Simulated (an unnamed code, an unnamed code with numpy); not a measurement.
## H: Seebeck coefficient, 300 K against p-type doping, fitted and tested on a withheld row

System: H, 2 H in the cell, space group I4/mmm. Cell as run: a = 3.363, b = 3.363, c = 3.363 Å, angles 116.8, 116.8, 95.6°, 2 atoms. From the study “H: band edges, effective masses and transport”.

Method: DFT PBEsol, scalar-relativistic, plane waves, norm-conserving pseudopotentials (unnamed code). Settings shared by all rows: cutoff 979.61 eV. Semilocal functionals usually give gaps that are too small, and light masses that are too light along with them.

Boltzmann transport in rigid bands with a constant relaxation time, without phonon drag. Mean of the diagonal.

Results; the value marked ? is withheld:

```
p-type doping (cm⁻³)  Seebeck coefficient, 300 K (μV/K)
            1.000e17                              886.8
            1.000e18                              688.5
            3.000e18                              593.9
            1.000e19                              490.3
            3.000e19                              396.3
            1.000e20                              294.9
            3.000e20                                  ?
            1.000e21                              122.8
```

**Question.** Choose a law, fit it, and give the withheld Seebeck coefficient, 300 K (p-type doping = 3.000e20 cm⁻³).

**Law.** For a non-degenerate semiconductor the Seebeck coefficient moves by (k/e) ln 10 = 198 μV/K for each decade of carriers, a straight line in log10 n. Only rows with |S| over 200 μV/K (a picked bound, near the onset of degeneracy) and past any maximum of |S| are used. In symbols, S = c0 + c1 log10 n, with Seebeck coefficient, 300 K in μV/K.

**Fit.** Least squares on 6 rows: the means are 18.659 for log10 n and 558.45 for the value; the sums about the means are Sxx = 5.80337 and Sxy = -1146.19. So c1 = Sxy/Sxx = -197.503 and c0 = 558.45 − c1 × 18.659 = 4243.67.

```csv
p-type doping (cm⁻³),log10 n,computed,fit,computed − fit
1.000e17,17,886.8,886.12,0.68
1.000e18,18,688.5,688.62,-0.12
3.000e18,18.477,593.9,594.41,-0.51
1.000e19,19,490.3,491.11,-0.81
3.000e19,19.477,396.3,396.90,-0.60
1.000e20,20,294.9,293.61,1.29
```

The slope is -198 μV/K a decade, 100 % of the non-degenerate 198.

**Prediction.** At p-type doping = 3.000e20 cm⁻³, log10 n = 20.477, so the law predicts 199.40 μV/K. The computed value is 206.7 μV/K, 7.30 above the prediction (3.7 % of it). The row lies beyond the fitted rows, so this is an extrapolation. The miss is 9.7 times the rms residual of the fit, 0.76.

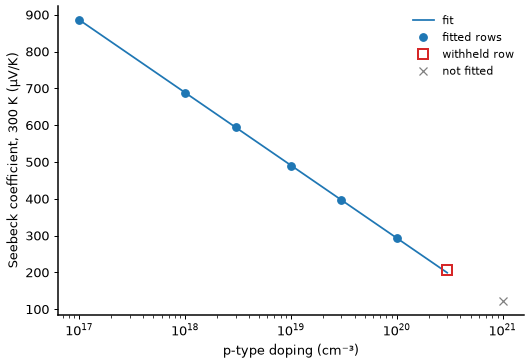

The rows, the fitted law and the withheld row.

Wall times in the study that this comes from, which may hold more runs than are used here (unnamed code, PBEsol, H, 2 atoms, cutoff 979.6 eV), all on 4 threads of Intel Xeon at 2.50GHz (Skylake/Cascade Lake), shared host:

| run | k-mesh | dense mesh | runs | wall time |
| --- | --- | --- | --- | --- |
| SCF | 8×8×8 | – | 1 | 3.7 s |
| cell relaxation | 10×10×10 | – | 3 | 14 to 68 s each |
| SCF, dense-mesh levels and bands, from a saved state | 10×10×10 | 16×16×16 | 1 | 12 s |
| SCF and states at listed k-points, from a saved state | 10×10×10 | – | 3 | 4.8 to 9.5 s each |

Each time is that of one step. Some steps read the files of earlier runs, which need not all be listed here.

[Launcher and loader lines and one remark on files are left out of these logs.]

[Logs are printed without paths, hosts, clocks, repeated set-up lines and the standing remarks that a program may print on its own settings, such as how far it seeks lower states.]

[Hosts, paths, dates, database ids (printed as entryN), source tags and the programs' standing remarks are cut or masked in the printed files.]
